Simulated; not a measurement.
# ThTi₂O₆: infrared lines

ThTi₂O₆ in the monoclinic space group C2/m; a = 9.894 Å, b = 3.823 Å, c = 7.045 Å and β = 119.7°. Zone-centre modes computed with PBEsol by linear response (a plane-wave cutoff of 420 eV and 8 × 8 × 4 k-points), at the measured volume, which is larger than the one that the functional itself prefers (pressure −2.0 GPa). Each line is drawn with a width of 6 cm⁻¹, chosen for the plot; the lines are those of transverse modes, and the longitudinal ones of polar modes lie higher.

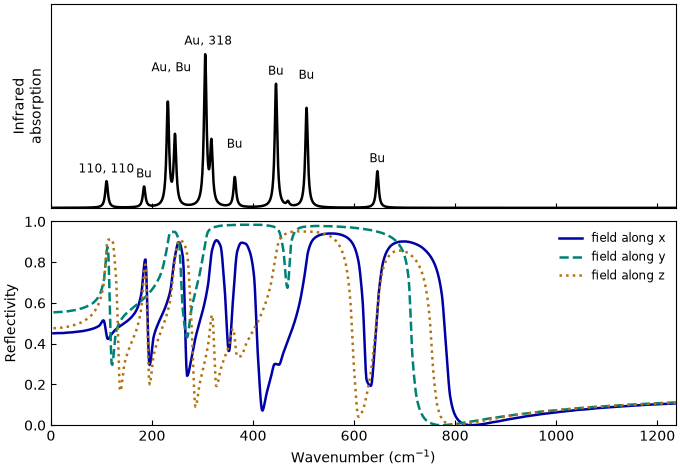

**At which wavenumber is the strongest infrared line?** 305.4 cm⁻¹.

**How many lines does the infrared spectrum show, counting those above 3 % of the strongest?** 11, although there are 24 optical modes at the zone centre.

With the field along x more than 80 % of the light is reflected from about 185 to 185 cm⁻¹, from about 245 to 260 cm⁻¹, from about 315 to 340 cm⁻¹, from about 365 to 395 cm⁻¹, from about 505 to 610 cm⁻¹ and from about 660 to 760 cm⁻¹: reststrahlen bands. The reflectivity treats each mode as an oscillator whose damping is assumed to be 2 % of its frequency.

Run time: 19 s on 1 × NVIDIA GB200 with 16 threads of Arm Neoverse V2, shared host (DFPT phonons, PBEsol, ThTi2O6, 9 atoms, k-mesh 8×8×4, cutoff 420 eV).
